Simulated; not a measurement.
CaF2: field-gradient calculation

- system: CaF2 (Pnma, 12 atoms in the cell)
- method: DFT, PBE, plane waves, PAW, no spin polarisation

The structure derives from a Materials Project entry. Figures and captions count atoms from 1; the log counts them from 0 in places.

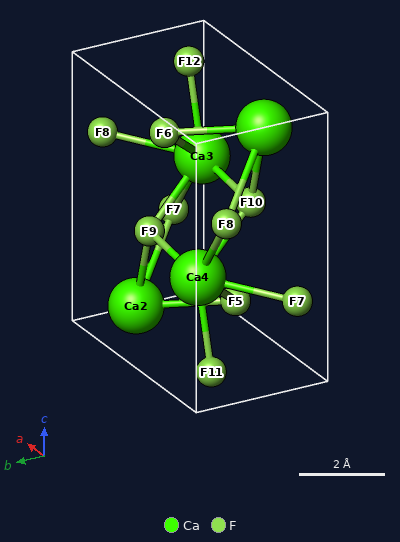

Fig. 1: The structure as given in the input (ball-and-stick view of the cell of the calculation, seen at an oblique angle; atoms are numbered from 1 in the order of the input).

**The input**
```yaml
crystal:
  lattice:
    - [5.92909833, 0.0, 0.0]
    - [0.0, 3.56361707, 0.0]
    - [0.0, 0.0, 6.99178186]
  atoms:
    - { symbol: Ca, position: [0.24906968, 0.25, 0.88814077] }
    - { symbol: Ca, position: [0.75093032, 0.75, 0.11185923] }
    - { symbol: Ca, position: [0.74906968, 0.25, 0.61185923] }
    - { symbol: Ca, position: [0.25093032, 0.75, 0.38814077] }
    - { symbol: F, position: [0.47858423, 0.25, 0.16573719] }
    - { symbol: F, position: [0.52141577, 0.75, 0.83426281] }
    - { symbol: F, position: [0.97858423, 0.25, 0.33426281] }
    - { symbol: F, position: [0.02141577, 0.75, 0.66573719] }
    - { symbol: F, position: [0.64348926, 0.75, 0.42648095] }
    - { symbol: F, position: [0.35651074, 0.25, 0.57351905] }
    - { symbol: F, position: [0.14348926, 0.75, 0.07351905] }
    - { symbol: F, position: [0.85651074, 0.25, 0.92648095] }
kpoints:
  mp_grid: { grid: [4, 6, 3] }
scf:
  occupations: { method: fermi_dirac, width: 0.02 }
hamiltonian:
  xc: pbe
  pseudopotentials: { kind: paw, frozen_core: stored }
output:
  forces: true
  stress: true
  populations: true
  efg: { quadrupole_moments_barn: { Ca: -0.0408 } }
basis:
  xc_grid: 2
```

Hardware: 1 thread of Intel Xeon @ 2.50GHz (Skylake/Cascade Lake), 64 GiB of memory available, shared host.

Run as:
```bash
dft run input.yaml --threads 1 --pin off --max-ram 3072MiB --backend cpu --events-out ev --progress --plain --runs-dir out
```

**Output**
```
Engine: dft, x86_64-unknown-linux-gnu
Pseudopotentials: kind: paw
Pseudopotential: Ca, paw, valence charge 10, recommended cutoff 420 eV (normal), Ca.paw
Pseudopotential: F, paw, valence charge 7, recommended cutoff 420 eV (normal), F.paw
Functional definition: PBE
  parameter kappa = 0.804
  parameter beta = 0.06672455060314922
  exchange = pbe_x(kappa = kappa, mu = beta*pi^2/3)
  correlation = pbe_c(beta = beta)
Crystal: 12 atoms, lattice volume = 147.730 Å³
Basis set: ecut = 420 eV, 2875 PW (Γ), exchange–correlation on 80×48×96 points (8 copies of the dense FFT grid, shifted against one another)
Bands: 60, of which v1, the nominal top of the filled ones, is band 48 counted from 1 (47 counted from 0)
Symmetry: 8 space group operations
Space group: Pnma (ITA 62), of the structure as read, at distance tolerance 5.3e-5 Å
k-points: 24 of 72
Non-local potential: Ca, projectors of the file, l = 0: 3, l = 1: 2, l = 2: 2
Non-local potential: F, projectors of the file, l = 0: 2, l = 1: 2, l = 2: 1
PAW form: soft (Blöchl's): semilocal exchange-correlation on the pseudo side does not see the compensation charge
PAW one-centre angular grid: Ca, 110 points (default); XC on 64 Gauss nodes
PAW one-centre angular grid: F, 110 points (default); XC on 64 Gauss nodes
Initial density: superposition of atomic densities (neutral atoms: chi_scale 0, normalization atom), corrected by the library's trained network
Initial wavefunctions: pseudopotential atomic-orbital guess
Functional: x = pbe(κ = 0.804, μ = 0.2195149727645171), c = pbe(β = 0.06672455060314922)
SCF iter   1: F=—  HF=-13758.534613 eV  |F-HF|=—  |Δ(HF+E_count)|=         —  Δρ=9.15e-4  dr2=7.85e-4  ethr=1.77e-3  ⟨swp⟩=10.3  Hψ=7124  notcnv=0  defer=1
preconditioner: auto → Resta (q_TF=auto, 2.539 Å⁻¹)  ε∞=3.5  [insulator: Δε(μ)=7.799 eV  Ē_g=18.278 eV  σ=0.020 eV  W_gap=1.00  n_scr=42 (ndim 8)  ℏωp=28.7 eV  f_vac=0.011  D(μ)=0.00/eV (n_scr^D=0)  ε∞_Penn≈3.5]
SCF iter   2: F=—  HF=-13758.536640 eV  |F-HF|=—  |Δ(HF+E_count)|=   2.03e-3  Δρ=5.19e-4  dr2=2.00e-4  ethr=8.18e-7  ⟨swp⟩=2.8  Hψ=3021  notcnv=0  defer=91
SCF iter   3: F=—  HF=-13758.536937 eV  |F-HF|=—  |Δ(HF+E_count)|=   2.97e-4  Δρ=2.27e-4  dr2=3.70e-5  ethr=2.09e-7  ⟨swp⟩=2.0  Hψ=2338  notcnv=0  defer=91
SCF iter   4: F=—  HF=-13758.537051 eV  |F-HF|=—  |Δ(HF+E_count)|=   1.14e-4  Δρ=6.63e-5  dr2=4.72e-6  ethr=3.85e-8  ⟨swp⟩=2.0  Hψ=2338  notcnv=0  defer=91
SCF iter   5: F=—  HF=-13758.537056 eV  |F-HF|=—  |Δ(HF+E_count)|=   5.21e-6  Δρ=1.66e-5  dr2=3.09e-7  ethr=4.92e-9  ⟨swp⟩=2.3  Hψ=2229  notcnv=0  defer=91
SCF iter   6: F=-13758.537056 eV  HF=-13758.537057 eV  |F-HF|=3.67e-8  |Δ(HF+E_count)|=   4.52e-7  Δρ=8.63e-6  dr2=6.12e-8  ethr=1.04e-10  ⟨swp⟩=10.4  Hψ=6432  notcnv=0
SCF 1 converged in 6 iterations: F = -13758.537056 eV  dr2 = 6.12e-8
  greatest PAW one-centre occupation: 0.995 electrons in one spin orbital (limit 2), on the Ca atom at site 3 (counted from 0), in its partial waves of l = 0
SCF converged after 6 iterations
Free energy (F): -13758.537056 eV
Harris-Foulkes:  -13758.537057 eV  (|F-HF|=3.67e-8)
Internal energy: -13758.537056 eV  (E = F + TS)
E sigma→0 (E₀):  -13758.537056 eV
Fermi energy:    8.330454 eV
--- Per-component energies (eV) ---
  E_band       = -643.871260
  E_kinetic    = 2777.604525
  E_local      = -6472.726361  (includes V_loc(G=0)·N_el)
  E_nonlocal   = 840.736265
  E_hartree    = 2256.691413
  E_xc         = -1196.767065
  E_vxc        = -1515.343953  (∫ρ·V_xc dr)
  E_paw        = -5038.436095  (= ΣΔE_a)
  E_vpaw       = -787.556781  (= ΣTr[D̂ρ^β])
  E_aug_tail   = 0.016457  (compensation charges beyond the density's cutoff)
  E_ewald      = -6925.656195
  E_smearing   = -0.000000  (= −TS)
  E_closure    = 0.000000  (closes the sum)
  Σ components = -13758.537056   (vs F -13758.537056, Δ=0.00e0)
--- Forces (eV/Å), atoms counted from 1 ---
  atom   1  Ca     0.01749707     0.00000000     0.03068666
  atom   2  Ca    -0.01749707     0.00000000    -0.03068666
  atom   3  Ca     0.01749707     0.00000000    -0.03068666
  atom   4  Ca    -0.01749707     0.00000000     0.03068666
  atom   5  F      0.00188686     0.00000000    -0.03746859
  atom   6  F     -0.00188686     0.00000000     0.03746859
  atom   7  F      0.00188686     0.00000000     0.03746859
  atom   8  F     -0.00188686    -0.00000000    -0.03746859
  atom   9  F     -0.00242362     0.00000000    -0.00719988
  atom  10  F      0.00242362     0.00000000     0.00719988
  atom  11  F     -0.00242362     0.00000000     0.00719988
  atom  12  F      0.00242362     0.00000000    -0.00719988
  max |Σ_I F_I| component: 6.94e-18 eV/Å
--- Stress (GPa, compression-positive) ---
        3.527303       0.000000       0.000000
        0.000000       3.496445       0.000000
        0.000000       0.000000       3.261197
  P = ⅓ Tr σ = 3.4283 GPa (34.283 kbar)
--- PAW observables at the nuclei: V_zz in 10²¹ V/m², potentials from the cell's mean, atoms counted from 1 ---
  atom   1  Ca V_zz =    -1.758551   η = 0.7312   by run symmetry: allowed   C_q = +1.7349 MHz
            electrostatic potential = -2215.107512 V   contact ρ = none
  atom   2  Ca V_zz =    -1.758551   η = 0.7312   by run symmetry: allowed   C_q = +1.7349 MHz
            electrostatic potential = -2215.107512 V   contact ρ = none
  atom   3  Ca V_zz =    -1.758551   η = 0.7312   by run symmetry: allowed   C_q = +1.7349 MHz
            electrostatic potential = -2215.107512 V   contact ρ = none
  atom   4  Ca V_zz =    -1.758551   η = 0.7312   by run symmetry: allowed   C_q = +1.7349 MHz
            electrostatic potential = -2215.107512 V   contact ρ = none
  atom   5  F  V_zz =    -1.555291   η = 0.1504   by run symmetry: allowed
            electrostatic potential = -739.053278 V   contact ρ = none
  atom   6  F  V_zz =    -1.555291   η = 0.1504   by run symmetry: allowed
            electrostatic potential = -739.053278 V   contact ρ = none
  atom   7  F  V_zz =    -1.555291   η = 0.1504   by run symmetry: allowed
            electrostatic potential = -739.053278 V   contact ρ = none
  atom   8  F  V_zz =    -1.555291   η = 0.1504   by run symmetry: allowed
            electrostatic potential = -739.053278 V   contact ρ = none
  atom   9  F  V_zz =    +1.595961   η = 0.1659   by run symmetry: allowed
            electrostatic potential = -738.853594 V   contact ρ = none
  atom  10  F  V_zz =    +1.595961   η = 0.1659   by run symmetry: allowed
            electrostatic potential = -738.853594 V   contact ρ = none
  atom  11  F  V_zz =    +1.595961   η = 0.1659   by run symmetry: allowed
            electrostatic potential = -738.853594 V   contact ρ = none
  atom  12  F  V_zz =    +1.595961   η = 0.1659   by run symmetry: allowed
            electrostatic potential = -738.853594 V   contact ρ = none
--- Band table (eV; the first three rows and the last of 24) ---
  k-point 0: bands = ["-31.6918", "-31.6487", "-31.6464", "-31.6417", "-16.1325", "-15.7950", "-15.7223", "-15.3302", "-15.3084", "-15.0958", "-14.9087", "-14.8411", "-12.6876", "-12.6716", "-12.6332", "-12.6054", "-12.5922", "-12.5907", "-12.5878", "-12.5339", "-12.3699", "-12.3546", "-12.0960", "-11.9287", "2.1377", "2.2049", "2.2068", "2.3027", "2.5780", "2.6172", "2.7227", "2.7654", "2.8170", "2.8256", "3.0625", "3.2269", "3.2598", "3.6102", "3.6151", "3.6352", "3.6976", "3.7045", "3.9141", "4.0482", "4.1458", "4.3391", "4.3510", "4.4200", "12.2289", "12.4268", "12.9420", "13.0807", "13.5990", "13.6941", "13.8283", "13.9449", "13.9878", "14.1756", "14.3823", "14.3979"]
  k-point 1: bands = ["-31.6836", "-31.6649", "-31.6402", "-31.6398", "-16.0510", "-15.8503", "-15.6800", "-15.4430", "-15.2797", "-15.1530", "-14.8767", "-14.8412", "-12.6578", "-12.6268", "-12.6145", "-12.6022", "-12.5884", "-12.5842", "-12.5487", "-12.4851", "-12.4114", "-12.2420", "-12.2217", "-12.0308", "2.0570", "2.0698", "2.2612", "2.2793", "2.6181", "2.6380", "2.6928", "2.7373", "2.9444", "3.0052", "3.1525", "3.2609", "3.3498", "3.4302", "3.5357", "3.6991", "3.7091", "3.7807", "4.0245", "4.0271", "4.1105", "4.1999", "4.2594", "4.3173", "12.7047", "12.7172", "12.9928", "13.0795", "13.3058", "13.4100", "13.9940", "13.9949", "14.0230", "14.1674", "14.2308", "14.3296"]
  k-point 2: bands = ["-31.6828", "-31.6435", "-31.6428", "-31.6367", "-16.0937", "-15.7566", "-15.7452", "-15.4026", "-15.2828", "-15.0912", "-14.9939", "-14.8936", "-12.7091", "-12.6929", "-12.6603", "-12.5998", "-12.5906", "-12.5509", "-12.5108", "-12.4674", "-12.4070", "-12.3822", "-12.1570", "-11.9477", "1.9913", "2.1358", "2.2580", "2.2883", "2.2987", "2.6591", "2.6766", "2.8673", "2.9658", "2.9851", "3.0369", "3.1899", "3.3226", "3.3632", "3.6672", "3.7479", "3.8800", "3.8813", "4.0037", "4.0348", "4.0522", "4.0851", "4.2481", "4.3451", "12.6393", "12.7628", "13.0243", "13.1900", "13.5734", "13.7941", "13.9536", "14.1134", "14.2158", "14.2224", "14.2574", "14.3113"]
  k-point 23: bands = ["-31.6344", "-31.6344", "-31.6344", "-31.6344", "-15.8472", "-15.8472", "-15.8472", "-15.8472", "-15.0190", "-15.0190", "-15.0190", "-15.0190", "-12.7309", "-12.7309", "-12.7309", "-12.7309", "-12.5858", "-12.5858", "-12.5858", "-12.5858", "-12.1576", "-12.1576", "-12.1576", "-12.1576", "1.9248", "1.9248", "1.9248", "1.9248", "2.4611", "2.4611", "2.4611", "2.4611", "3.0904", "3.0904", "3.0904", "3.0904", "3.7635", "3.7635", "3.7635", "3.7635", "3.9149", "3.9149", "3.9149", "3.9149", "4.1849", "4.1849", "4.1849", "4.1849", "13.5741", "13.5741", "13.5741", "13.5741", "14.0797", "14.0797", "14.0797", "14.0797", "14.4511", "14.4511", "14.4511", "14.4511"]
--- Löwdin populations: 12 sites ---
  site symbol       q [e]
     0     Ca      8.2680
     1     Ca      8.2680
     2     Ca      8.2680
     3     Ca      8.2680
     4      F      7.7597
     5      F      7.7597
     6      F      7.7597
     7      F      7.7597
     8      F      7.7603
     9      F      7.7603
    10      F      7.7603
    11      F      7.7603
  spilling = 0.008835 (of n_electrons = 96.000000)
```

**File populations.tsv**
```
# site	symbol	l	j	q
# orbitals = lowdin
# n_electrons = 96.000000
# spilling = 0.008835
0	Ca	0_3S	-	1.986861
0	Ca	0_4S	-	0.290706
0	Ca	1_3P	-	5.990451
1	Ca	0_3S	-	1.986861
1	Ca	0_4S	-	0.290706
1	Ca	1_3P	-	5.990451
2	Ca	0_3S	-	1.986861
2	Ca	0_4S	-	0.290706
2	Ca	1_3P	-	5.990451
3	Ca	0_3S	-	1.986861
3	Ca	0_4S	-	0.290706
3	Ca	1_3P	-	5.990451
4	F	0_2S	-	1.937292
4	F	1_2P	-	5.822359
5	F	0_2S	-	1.937292
5	F	1_2P	-	5.822359
6	F	0_2S	-	1.937292
6	F	1_2P	-	5.822359
7	F	0_2S	-	1.937292
7	F	1_2P	-	5.822359
8	F	0_2S	-	1.931194
8	F	1_2P	-	5.829105
9	F	0_2S	-	1.931194
9	F	1_2P	-	5.829105
10	F	0_2S	-	1.931194
10	F	1_2P	-	5.829105
11	F	0_2S	-	1.931194
11	F	1_2P	-	5.829105
```

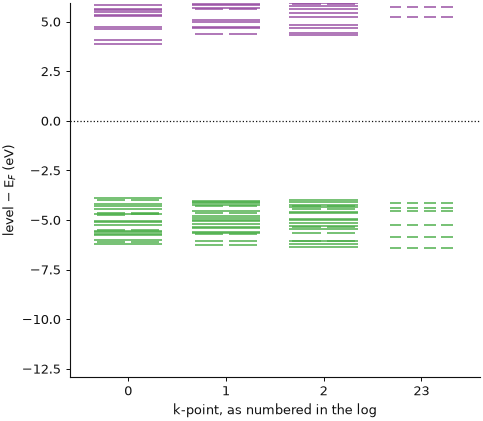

Fig. 2: Kohn–Sham levels near the Fermi level (dotted) at the few k-points that the log prints; levels within 0.02 eV of each other stand side by side. Among these points the highest filled and lowest empty levels are 7.81 eV apart, which is the gap on the mesh.

**Summary**

| quantity | value |
| --- | --- |
| outcome | converged |
| space group (tolerance 0.01 Å) | Pnma (62) |
| electrons treated | 96 |
| free energy | −13758.5371 eV |
| Fermi energy | 8.330 eV |
| gap on the k-point mesh | 7.81 eV |
| pressure | 3.43 GPa |
| field gradient V_zz (10²¹ V/m²) | Ca −1.76, Ca −1.76, Ca −1.76, Ca −1.76, F −1.56, F −1.56, F −1.56, F −1.56 (the first 8 of 12 sites) |
| largest force (length of the vector), held atoms and coordinates included | 0.038 eV/Å |
| wall time | 14 s |
| peak memory | 0.52 GiB |

**Notes**

Settings chosen away from the usual ones: basis.xc_grid = 2.
